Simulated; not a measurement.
**C5H2F6O3Sn: single points with varied inputs**

How do the results and run time of C5H2F6O3Sn respond when the settings are drawn wide?

The runs use an electronic-structure code, Gaussian basis; the settings change from run to run.

## 1. The geometry

The structure was relaxed beforehand with PBE0-D4 in a triple-zeta def2 set. Sn takes a core potential in def2 sets; no spin-orbit term is included.

SMILES `[OH][Sn-]1[O]C(C(F)(F)F)=CC(C(F)(F)F)=[O+]1`, 17 atoms, charge 0, spin multiplicity 1.

Atoms are counted from 1 here; the program's logs count them from 0.

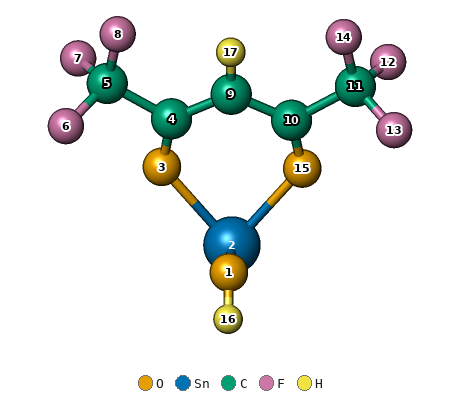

The structure; oxygen amber, tin blue, carbon teal, fluorine pink, hydrogen yellow; atoms are numbered from 1 in the order of the file.

## 2. wB97X-V/def2-SVPD

Set apart from the defaults: atoms shaken by 0.03 Å.

The input, in.yaml:

```yaml
crystal:
  periodic: [false, false, false]
  atoms:
    - {symbol: O, position_ang: [-1.526393, -1.248157, 2.176946]}
    - {symbol: Sn, position_ang: [-1.741245, -2.243610, 0.520830]}
    - {symbol: O, position_ang: [-1.791272, -0.277892, -0.540513]}
    - {symbol: C, position_ang: [-0.954655, 0.609069, -0.575268]}
    - {symbol: C, position_ang: [-1.430641, 2.004320, -1.049583]}
    - {symbol: F, position_ang: [-2.459349, 2.356869, -0.228145]}
    - {symbol: F, position_ang: [-1.954328, 1.899361, -2.312972]}
    - {symbol: F, position_ang: [-0.481166, 2.856839, -1.044898]}
    - {symbol: C, position_ang: [0.417285, 0.448831, -0.315565]}
    - {symbol: C, position_ang: [0.974318, -0.772041, -0.043332]}
    - {symbol: C, position_ang: [2.529230, -0.819343, 0.114752]}
    - {symbol: F, position_ang: [3.005676, -1.720430, -0.791797]}
    - {symbol: F, position_ang: [2.843600, -1.358448, 1.349589]}
    - {symbol: F, position_ang: [3.120237, 0.298232, 0.043502]}
    - {symbol: O, position_ang: [0.393466, -1.833511, 0.141719]}
    - {symbol: H, position_ang: [-2.028210, -1.552296, 2.938000]}
    - {symbol: H, position_ang: [1.025325, 1.325674, -0.404743]}
basis:
  gaussian: {orbitals: def2-SVPD}
hamiltonian: {xc: {name: wB97X-V}}
output: {forces: true}
```

Started as:

```sh
$ dft run in.yaml --threads 11 --pin off --events-out ev --progress --plain --max-ram 120832MiB --backend cuda --devices 0, --max-vram 75GiB
```

Standard output, cut to the lines that bear on the results:

```text
Functional definition: wB97X-V
  name "wB97X-V"
  cite "Mardirossian & Head-Gordon, Phys. Chem. Chem. Phys. 16, 9904 (2014) doi:10.1039/C3CP54374A"
  cite "Becke, J. Chem. Phys. 107, 8554 (1997) doi:10.1063/1.475007"
  cite "Vydrov & Van Voorhis, J. Chem. Phys. 133, 244103 (2010) doi:10.1063/1.3521275"
[...]
      + integral(e_c_pw_opposite_spin*poly(b97_u_opposite, cos0, cos1)) + vv10(b, c)
3031 factors; their error is unknown
1003 factors; integrals over basis functions are off by at most 1.7e-5 eV
[...]
mean field -33464.35116968 eV, -1229.7922225339 hartree, gradient 4.8e-5 eV, S^2 0.000000; 0 other end points of the search recorded, 0 dependent functions left out
[...]
reference -33464.35116615 eV, -1229.7922224042 hartree; 66, 66 occupied and 289, 289 virtual orbitals, 3031 factors
Total energy: -33464.35116615 eV, -1229.7922224042 hartree
Atom 0 at    -1.526393    -1.248157     2.176946 Å, force     0.108165     0.622813     1.061919 eV/Å
Atom 1 at    -1.741245    -2.243610     0.520830 Å, force    -0.029859    -0.602518    -1.298251 eV/Å
Atom 2 at    -1.791272    -0.277892    -0.540513 Å, force    -2.223955    -1.514556     0.102252 eV/Å
Atom 3 at    -0.954655     0.609069    -0.575268 Å, force     2.089754     0.965326    -0.374547 eV/Å
Atom 4 at    -1.430641     2.004320    -1.049583 Å, force    -2.735354    -2.508617    -0.166904 eV/Å
Atom 5 at    -2.459349     2.356869    -0.228145 Å, force     0.738149     0.447137    -0.497806 eV/Å
Atom 6 at    -1.954328     1.899361    -2.312972 Å, force     0.483006     0.236380     0.853965 eV/Å
Atom 7 at    -0.481166     2.856839    -1.044898 Å, force     1.197300     2.007445     0.032435 eV/Å
Atom 8 at     0.417285     0.448831    -0.315565 Å, force    -0.718981     1.327246    -0.356788 eV/Å
Atom 9 at     0.974318    -0.772041    -0.043332 Å, force     1.777205     1.451720     0.458093 eV/Å
Atom 10 at     2.529230    -0.819343     0.114752 Å, force    -1.218005    -4.026078     1.230298 eV/Å
Atom 11 at     3.005676    -1.720430    -0.791797 Å, force     0.039503     0.857408     0.158561 eV/Å
Atom 12 at     2.843600    -1.358448     1.349589 Å, force    -0.462219     0.396307    -0.832097 eV/Å
Atom 13 at     3.120237     0.298232     0.043502 Å, force     1.278220     2.383188    -0.731011 eV/Å
Atom 14 at     0.393466    -1.833511     0.141719 Å, force    -0.917859    -2.488573     0.251456 eV/Å
Atom 15 at    -2.028210    -1.552296     2.938000 Å, force     0.015423     0.086745     0.129648 eV/Å
Atom 16 at     1.025325     1.325674    -0.404743 Å, force     0.579506     0.358626    -0.021224 eV/Å
Dipole moment:    -0.371911    -0.275745     0.091408 e Å
```

Wall time 2.7 s (1 × H100 with 11 threads of AMD EPYC 7R13, shared host); peak host memory 1.3 GiB.

Largest force 4.383 eV/Å, dipole 2.27 D.

## 3. B3LYP/def2-TZVP

This run has multiplicity 3, finite nuclei, D3(BJ) dispersion, high accuracy.

The input, in.yaml:

```yaml
crystal:
  periodic: [false, false, false]
  atoms:
    - {symbol: O, position_ang: [-1.541462, -1.232019, 2.187055]}
    - {symbol: Sn, position_ang: [-1.723412, -2.216038, 0.477429]}
    - {symbol: O, position_ang: [-1.832510, -0.270689, -0.517921]}
    - {symbol: C, position_ang: [-0.932787, 0.600797, -0.582634]}
    - {symbol: C, position_ang: [-1.455575, 1.970291, -1.049054]}
    - {symbol: F, position_ang: [-2.428735, 2.385424, -0.244621]}
    - {symbol: F, position_ang: [-1.948247, 1.865171, -2.282915]}
    - {symbol: F, position_ang: [-0.504381, 2.903203, -1.063937]}
    - {symbol: C, position_ang: [0.425019, 0.459183, -0.324148]}
    - {symbol: C, position_ang: [0.989479, -0.768131, 0.000823]}
    - {symbol: C, position_ang: [2.517205, -0.858903, 0.156368]}
    - {symbol: F, position_ang: [3.015318, -1.667601, -0.778597]}
    - {symbol: F, position_ang: [2.825788, -1.358741, 1.348570]}
    - {symbol: F, position_ang: [3.115100, 0.325793, 0.036665]}
    - {symbol: O, position_ang: [0.414232, -1.870687, 0.164011]}
    - {symbol: H, position_ang: [-2.021263, -1.585303, 2.938905]}
    - {symbol: H, position_ang: [1.067432, 1.317850, -0.425997]}
basis:
  gaussian: {orbitals: def2-TZVP, nuclear_model: gaussian}
magnetization: {spin_polarized: true, initial_magnetization: 2}
hamiltonian: {xc: {name: B3LYP}, dispersion: d3bj}
accuracy: high
output: {forces: true}
```

The command is unchanged.

Standard output, cut to the lines that bear on the results:

```text
Functional definition: B3LYP
  name "B3LYP"
  cite "Stephens, Devlin, Chabalowski & Frisch, J. Phys. Chem. 98, 11623 (1994) doi:10.1021/j100096a001"
  cite "Becke, Phys. Rev. A 38, 3098 (1988) doi:10.1103/PhysRevA.38.3098"
  cite "Lee, Yang & Parr, Phys. Rev. B 37, 785 (1988) doi:10.1103/PhysRevB.37.785"
  cite "Vosko, Wilk & Nusair, Can. J. Phys. 58, 1200 (1980) doi:10.1139/p80-159"
[...]
9072 factors; integrals over basis functions are off by at most 2.4e-7 eV
[...]
mean field -33504.15626763 eV, -1231.2550329027 hartree, gradient 8.0e-8 eV, S^2 2.006575; 3 other end points of the search recorded, 0 dependent functions left out
[...]
reference -33504.15632057 eV, -1231.2550348483 hartree; 67, 65 occupied and 429, 431 virtual orbitals, 9072 factors
Total energy: -33505.03433444 eV, -1231.2873012627 hartree
[...]
Atom 7 at    -0.504381     2.903203    -1.063937 Å, force     0.496874     0.519044    -0.024647 eV/Å
Atom 8 at     0.425019     0.459183    -0.324148 Å, force     0.040215     0.063457     0.017775 eV/Å
Atom 9 at     0.989479    -0.768131     0.000823 Å, force     3.151603     0.635370     0.260115 eV/Å
Atom 10 at     2.517205    -0.858903     0.156368 Å, force    -1.445215     0.076229    -0.122876 eV/Å
Atom 11 at     3.015318    -1.667601    -0.778597 Å, force     0.487517    -0.461217    -0.385617 eV/Å
Atom 12 at     2.825788    -1.358741     1.348570 Å, force     0.377333    -0.321117     0.560372 eV/Å
Atom 13 at     3.115100     0.325793     0.036665 Å, force     0.347039     0.625873    -0.069310 eV/Å
Atom 14 at     0.414232    -1.870687     0.164011 Å, force    -1.283075    -1.728764     0.221038 eV/Å
Atom 15 at    -2.021263    -1.585303     2.938905 Å, force    -0.081208    -0.061317     0.123596 eV/Å
Atom 16 at     1.067432     1.317850    -0.425997 Å, force     0.024033     0.044463     0.025049 eV/Å
Dipole moment:    -0.327227    -0.412208     0.110989 e Å
```

Wall time 11 s (1 × H100 with 11 threads of AMD EPYC 7R13, shared host); peak host memory 2.7 GiB.

Largest force 3.226 eV/Å, dipole 2.58 D, ⟨S²⟩ 2.007.

## 4. HSE06/ANO-RCC-VTZP

This run has coordinates scaled by 1.12, D3(BJ) with three-body dispersion.

The input, in.yaml:

```yaml
crystal:
  periodic: [false, false, false]
  atoms:
    - {symbol: O, position_ang: [-1.726437, -1.379861, 2.449501]}
    - {symbol: Sn, position_ang: [-1.930222, -2.481963, 0.534721]}
    - {symbol: O, position_ang: [-2.052411, -0.303172, -0.580072]}
    - {symbol: C, position_ang: [-1.044721, 0.672892, -0.652550]}
    - {symbol: C, position_ang: [-1.630244, 2.206726, -1.174941]}
    - {symbol: F, position_ang: [-2.720183, 2.671674, -0.273976]}
    - {symbol: F, position_ang: [-2.182036, 2.088992, -2.556865]}
    - {symbol: F, position_ang: [-0.564907, 3.251587, -1.191609]}
    - {symbol: C, position_ang: [0.476022, 0.514284, -0.363046]}
    - {symbol: C, position_ang: [1.108216, -0.860306, 0.000922]}
    - {symbol: C, position_ang: [2.819269, -0.961972, 0.175132]}
    - {symbol: F, position_ang: [3.377156, -1.867713, -0.872029]}
    - {symbol: F, position_ang: [3.164883, -1.521790, 1.510399]}
    - {symbol: F, position_ang: [3.488912, 0.364888, 0.041065]}
    - {symbol: O, position_ang: [0.463939, -2.095169, 0.183692]}
    - {symbol: H, position_ang: [-2.263815, -1.775539, 3.291573]}
    - {symbol: H, position_ang: [1.195524, 1.475992, -0.477116]}
basis:
  gaussian: {orbitals: ANO-RCC-VTZP}
hamiltonian: {xc: {name: HSE06}, dispersion: d3bjatm}
output: {forces: true}
```

Same command.

Standard output, cut to the lines that bear on the results:

```text
Functional definition: HSE06
  name "HSE06"
  cite "Heyd, Scuseria & Ernzerhof, J. Chem. Phys. 118, 8207 (2003) doi:10.1063/1.1564060"
  cite "Krukau, Vydrov, Izmaylov & Scuseria, J. Chem. Phys. 125, 224106 (2006) doi:10.1063/1.2404663"
  cite "Heyd & Scuseria, J. Chem. Phys. 120, 7274 (2004) doi:10.1063/1.1668634"
  cite "Ernzerhof & Perdew, J. Chem. Phys. 109, 3313 (1998) doi:10.1063/1.476928"
  cite "Perdew, Burke & Ernzerhof, Phys. Rev. Lett. 77, 3865 (1996) doi:10.1103/PhysRevLett.77.3865"
  parent pbe
[...]
  # The whole range is PBE's own exchange, as in plane waves. The composition of these papers is wPBEh.
[...]
3927 factors; their error is unknown
178 factors; integrals over basis functions are off by at most 1.8e-6 eV
[...]
Atom 7 at    -0.564907     3.251587    -1.191609 Å, force    -3.726770    -3.523175     0.018982 eV/Å
Atom 8 at     0.476022     0.514284    -0.363046 Å, force    -0.781522    -1.152805    -0.130154 eV/Å
Atom 9 at     1.108216    -0.860306     0.000922 Å, force    -2.592996    -1.844741     0.025133 eV/Å
Atom 10 at     2.819269    -0.961972     0.175132 Å, force     1.227150    -0.345299     0.191207 eV/Å
Atom 11 at     3.377156    -1.867713    -0.872029 Å, force    -1.774093     3.186202     3.717495 eV/Å
Atom 12 at     3.164883    -1.521790     1.510399 Å, force    -1.041368     1.990140    -4.768210 eV/Å
Atom 13 at     3.488912     0.364888     0.041065 Å, force    -2.210104    -4.604030     0.469780 eV/Å
Atom 14 at     0.463939    -2.095169     0.183692 Å, force     2.594022     6.105380    -0.799398 eV/Å
Atom 15 at    -2.263815    -1.775539     3.291573 Å, force     1.976547     1.335978    -3.377429 eV/Å
Atom 16 at     1.195524     1.475992    -0.477116 Å, force    -1.992662    -2.666139     0.309556 eV/Å
Dipole moment:    -0.600755    -0.826005     0.041316 e Å
```

Wall time 8.5 s (1 × H100 with 11 threads of AMD EPYC 7R13, shared host); peak host memory 2.5 GiB.

Largest force 6.682 eV/Å, dipole 4.91 D.

## 5. B3LYP5/def2-TZVPP

Options: multiplicity 3.

The input, in.yaml:

```yaml
crystal:
  periodic: [false, false, false]
  atoms:
    - {symbol: O, position_ang: [-1.541462, -1.232019, 2.187055]}
    - {symbol: Sn, position_ang: [-1.723412, -2.216038, 0.477429]}
    - {symbol: O, position_ang: [-1.832510, -0.270689, -0.517921]}
    - {symbol: C, position_ang: [-0.932787, 0.600797, -0.582634]}
    - {symbol: C, position_ang: [-1.455575, 1.970291, -1.049054]}
    - {symbol: F, position_ang: [-2.428735, 2.385424, -0.244621]}
    - {symbol: F, position_ang: [-1.948247, 1.865171, -2.282915]}
    - {symbol: F, position_ang: [-0.504381, 2.903203, -1.063937]}
    - {symbol: C, position_ang: [0.425019, 0.459183, -0.324148]}
    - {symbol: C, position_ang: [0.989479, -0.768131, 0.000823]}
    - {symbol: C, position_ang: [2.517205, -0.858903, 0.156368]}
    - {symbol: F, position_ang: [3.015318, -1.667601, -0.778597]}
    - {symbol: F, position_ang: [2.825788, -1.358741, 1.348570]}
    - {symbol: F, position_ang: [3.115100, 0.325793, 0.036665]}
    - {symbol: O, position_ang: [0.414232, -1.870687, 0.164011]}
    - {symbol: H, position_ang: [-2.021263, -1.585303, 2.938905]}
    - {symbol: H, position_ang: [1.067432, 1.317850, -0.425997]}
basis:
  gaussian: {orbitals: def2-TZVPP}
magnetization: {spin_polarized: true, initial_magnetization: 2}
hamiltonian: {xc: {name: B3LYP5}}
output: {forces: true}
```

The command is unchanged.

Standard output, cut to the lines that bear on the results:

```text
Functional definition: B3LYP5
  name "B3LYP5"
  cite "Stephens, Devlin, Chabalowski & Frisch, J. Phys. Chem. 98, 11623 (1994) doi:10.1021/j100096a001"
  cite "Becke, Phys. Rev. A 38, 3098 (1988) doi:10.1103/PhysRevA.38.3098"
  cite "Lee, Yang & Parr, Phys. Rev. B 37, 785 (1988) doi:10.1103/PhysRevB.37.785"
  cite "Vosko, Wilk & Nusair, Can. J. Phys. 58, 1200 (1980) doi:10.1139/p80-159"
[...]
2839 factors; their error is unknown
[...]
mean field -33490.67626715 eV, -1230.7596520222 hartree, gradient 1.7e-5 eV, S^2 2.006654; 5 other end points of the search recorded, 0 dependent functions left out
[...]
reference -33490.67657433 eV, -1230.7596633108 hartree; 67, 65 occupied and 445, 447 virtual orbitals, 2839 factors
Total energy: -33490.67657433 eV, -1230.7596633108 hartree
Atom 0 at    -1.541462    -1.232019     2.187055 Å, force     0.078348     0.246658     0.320505 eV/Å
[...]
Atom 7 at    -0.504381     2.903203    -1.063937 Å, force     0.506658     0.544719    -0.028394 eV/Å
Atom 8 at     0.425019     0.459183    -0.324148 Å, force     0.071665     0.103490     0.008090 eV/Å
Atom 9 at     0.989479    -0.768131     0.000823 Å, force     3.173360     0.633116     0.256361 eV/Å
Atom 10 at     2.517205    -0.858903     0.156368 Å, force    -1.418603     0.074180    -0.123581 eV/Å
Atom 11 at     3.015318    -1.667601    -0.778597 Å, force     0.507154    -0.476404    -0.400501 eV/Å
Atom 12 at     2.825788    -1.358741     1.348570 Å, force     0.396005    -0.330583     0.582568 eV/Å
Atom 13 at     3.115100     0.325793     0.036665 Å, force     0.368871     0.642973    -0.069359 eV/Å
Atom 14 at     0.414232    -1.870687     0.164011 Å, force    -1.291986    -1.763460     0.224599 eV/Å
Atom 15 at    -2.021263    -1.585303     2.938905 Å, force    -0.040599    -0.032693     0.056966 eV/Å
Atom 16 at     1.067432     1.317850    -0.425997 Å, force     0.021694     0.041192     0.025082 eV/Å
Dipole moment:    -0.320838    -0.405292     0.106168 e Å
```

Run time: 4.4 s. Hardware: 1 × H100 with 11 threads of AMD EPYC 7R13, shared host; peak host memory 1.6 GiB.

Largest force 3.246 eV/Å, dipole 2.53 D, ⟨S²⟩ 2.007.

## 6. wB97M-V/def2-SVP

Set apart from the defaults: the search for lower states set to full.

in.yaml, as its differences from that of step 5:

```diff
@@ -21,5 +21,5 @@
 basis:
-  gaussian: {orbitals: def2-TZVPP}
-magnetization: {spin_polarized: true, initial_magnetization: 2}
-hamiltonian: {xc: {name: B3LYP5}}
+  gaussian: {orbitals: def2-SVP}
+hamiltonian: {xc: {name: wB97M-V}}
+scf: {lower_state_search: full}
 output: {forces: true}
```

Started as:

```sh
$ dft run in.yaml --threads 11 --pin off --events-out ev --progress --plain --max-ram 120832MiB --backend cpu
```

Standard output:

```text
Functional definition: wB97M-V
  name "wB97M-V"
  cite "Mardirossian & Head-Gordon, J. Chem. Phys. 144, 214110 (2016) doi:10.1063/1.4952647"
  cite "Becke, J. Chem. Phys. 107, 8554 (1997) doi:10.1063/1.475007"
  cite "Vydrov & Van Voorhis, J. Chem. Phys. 133, 244103 (2010) doi:10.1063/1.3521275"
  # Of w^i u^j: cxij and so on, Table III.
  parameter omega = 0.3/bohr
  parameter cx = 0.15
  parameter cx01 = 1.007
  parameter cx10 = 0.259
  parameter css00 = 0.443
  parameter css04 = -1.437
  parameter css10 = -4.535
  parameter css20 = -3.390
  parameter css43 = 4.278
  parameter cos00 = 1.000
  parameter cos10 = 1.358
  parameter cos20 = 2.924
  parameter cos21 = -8.812
  parameter cos60 = -1.390
  parameter cos61 = 9.142
  parameter b = 6.0
  parameter c = 0.01
  gx(w, u) = 1 - cx + cx01*u + cx10*w
  gss(w, u) = css00 + css04*u^4 + css10*w + css20*w^2 + css43*w^4*u^3
  gos(w, u) = cos00 + cos10*w + (cos20 + cos21*u)*w^2 + (cos60 + cos61*u)*w^6
  exchange = spin_sum(e_x_unif_sr(omega)*gx(b97_w, b97_u_x)) + cx*exact_x_sr(omega) + exact_x_lr(omega)
  correlation = spin_sum(e_c_pw_mod_same_spin*gss(b97_w, b97_u_same))
      + integral(e_c_pw_mod_opposite_spin*gos(b97_w_opposite, b97_u_opposite)) + vv10(b, c)
2340 factors; integrals over basis functions are off by at most 1.4e-3 eV
468 factors; integrals over basis functions are off by at most 5.1e-6 eV
mean field evaluation 1: about -33449.5922 eV, gradient 8.8e1 eV
mean field evaluation 2: about -33449.8750 eV, gradient 8.8e1 eV
mean field evaluation 4: about -33463.5920 eV, gradient 1.0e1 eV
mean field evaluation 8: about -33463.8299 eV, gradient 8.7e-1 eV
mean field evaluation 16: about -33463.8321 eV, gradient 8.4e-4 eV
mean field -33463.83212965 eV, -1229.7731481646 hartree, gradient 6.1e-5 eV, S^2 0.000000; 0 other end points of the search recorded, 0 dependent functions left out
the calculation of the forces begins
reference -33463.83217374 eV, -1229.7731497850 hartree; 66, 66 occupied and 166, 166 virtual orbitals, 2340 factors
Total energy: -33463.83217374 eV, -1229.7731497850 hartree
Atom 0 at    -1.541462    -1.232019     2.187055 Å, force     0.202949     0.262382    -0.053031 eV/Å
Atom 1 at    -1.723412    -2.216038     0.477429 Å, force    -0.290344    -0.446245    -0.090433 eV/Å
Atom 2 at    -1.832510    -0.270689    -0.517921 Å, force    -0.132119    -0.082076    -0.018919 eV/Å
Atom 3 at    -0.932787     0.600797    -0.582634 Å, force    -0.165468     0.288451    -0.105662 eV/Å
Atom 4 at    -1.455575     1.970291    -1.049054 Å, force    -0.063194     0.029679    -0.040708 eV/Å
Atom 5 at    -2.428735     2.385424    -0.244621 Å, force    -0.055146    -0.040309     0.075663 eV/Å
Atom 6 at    -1.948247     1.865171    -2.282915 Å, force    -0.012443    -0.069512    -0.042395 eV/Å
Atom 7 at    -0.504381     2.903203    -1.063937 Å, force     0.134604     0.027112     0.022773 eV/Å
Atom 8 at     0.425019     0.459183    -0.324148 Å, force     0.064753     0.098728     0.018385 eV/Å
Atom 9 at     0.989479    -0.768131     0.000823 Å, force     0.338464    -0.070538     0.047132 eV/Å
Atom 10 at     2.517205    -0.858903     0.156368 Å, force     0.057716    -0.056509    -0.004440 eV/Å
Atom 11 at     3.015318    -1.667601    -0.778597 Å, force    -0.042732    -0.047727    -0.051517 eV/Å
Atom 12 at     2.825788    -1.358741     1.348570 Å, force    -0.050785    -0.043636     0.077233 eV/Å
Atom 13 at     3.115100     0.325793     0.036665 Å, force    -0.018250     0.136002    -0.023500 eV/Å
Atom 14 at     0.414232    -1.870687     0.164011 Å, force    -0.032724    -0.152710     0.011175 eV/Å
Atom 15 at    -2.021263    -1.585303     2.938905 Å, force    -0.136711    -0.102135     0.210692 eV/Å
Atom 16 at     1.067432     1.317850    -0.425997 Å, force     0.201431     0.269042    -0.032448 eV/Å
Dipole moment:    -0.288730    -0.362571     0.100697 e Å
```

It took 8 s on 11 threads of AMD EPYC 7R13, shared host; peak memory 1.5 GiB.

Largest force 0.540 eV/Å, dipole 2.28 D.

(Part 1 of 2 ends here.)
